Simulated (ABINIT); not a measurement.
Two runs on CaF2 (Fluorite).

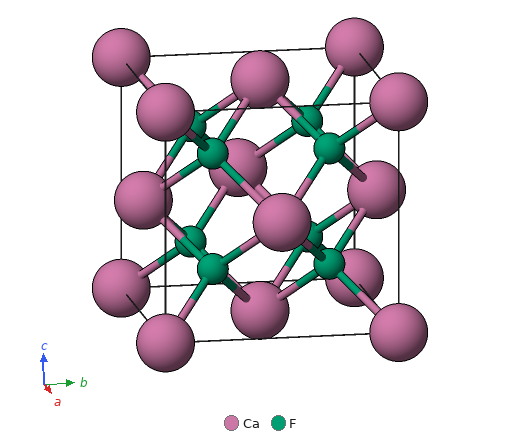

The structure (calcium pink, fluorine teal). Some periodic images of atoms are drawn too.

```cif
data_structure
_symmetry_space_group_name_H-M 'P 1'
_symmetry_Int_Tables_number 1
_cell_length_a 3.8622
_cell_length_b 3.8622
_cell_length_c 3.8622
_cell_angle_alpha 60.000
_cell_angle_beta 60.000
_cell_angle_gamma 60.000
_cell_volume 40.74
loop_
_atom_site_label
_atom_site_type_symbol
_atom_site_fract_x
_atom_site_fract_y
_atom_site_fract_z
_atom_site_occupancy
Ca1 Ca 0.00000 0.00000 0.00000 1
F2 F 0.25000 0.25000 0.25000 1
F3 F 0.75000 0.75000 0.75000 1
```

The cell and positions come from the Crystallography Open Database and are kept as given unless a step says otherwise.

The first (ABINIT, G0W0 on PBE, norm-conserving files, 4×4×4 mesh, 118 bands, screening to 163.3 eV, Godby-Needs plasmon pole) moved the gap on the mesh from 7.33 eV to 10.27 eV.

Q: What gap does the second give (ABINIT, evGW0 on PBE, norm-conserving files, 4×4×4 mesh, 118 bands, screening to 163.3 eV, Godby-Needs plasmon pole, carried to self-consistency)?

10.78 eV, that is +0.51 eV from the first. Updating the levels in G widens the gap a little.

The 4×4×4 mesh is coarse for this cell, which bears on the long-range parts of exchange and screening.

Wall times in the study that this comes from, which may hold more runs than are used here (ABINIT, PBE, CaF2, 3 atoms, cutoff 36 Ha), all on 8 MPI ranks of Intel Xeon 6975P-C (Granite Rapids), shared host:

| run | k-mesh | bands | screening cutoff | frequencies | runs | wall time |
| --- | --- | --- | --- | --- | --- | --- |
| SCF | 6×6×6 | – | – | – | 1 | 4.2 s |
| states at fixed density | 4×4×4 | 126 | – | – | 1 | 13 s |
| screening | 4×4×4 | 118 | 6 Ha | plasmon pole | 1 | 11 s |
| G0W0 self-energy | 4×4×4 | 118 | 6 Ha | plasmon pole | 1 | 4.3 s |
| evGW0 self-energy, one cycle | 4×4×4 | 118 | 6 Ha | plasmon pole | 3 | 38 to 39 s each |

Each time is that of one step. Some steps read the files of earlier runs, which need not all be listed here.

[Paths, hosts, dates, memory and timing lines, banners, echoed tables and standing remarks are left out of the program output.]

[Logs are printed without paths, hosts, clocks, repeated set-up lines and the standing remarks that a program may print on its own settings, such as how far it seeks lower states.]

[Runs of the session that timed out or met a known fault of the program may be left out.]

[Hosts, paths, dates, database ids (printed as entryN), source tags and the programs' standing remarks are cut or masked in the printed files.]

[G0W0 gaps are taken among the corrected bands and points alone; a level outside them can change the order at an edge.]

[Where the unnamed code stands beside ABINIT at settings called matched, ABINIT's density can come from a denser mesh and the files from another edition; pairs whose starting gaps differed by over 0.03 eV were left out, so agreement reads better than it is.]
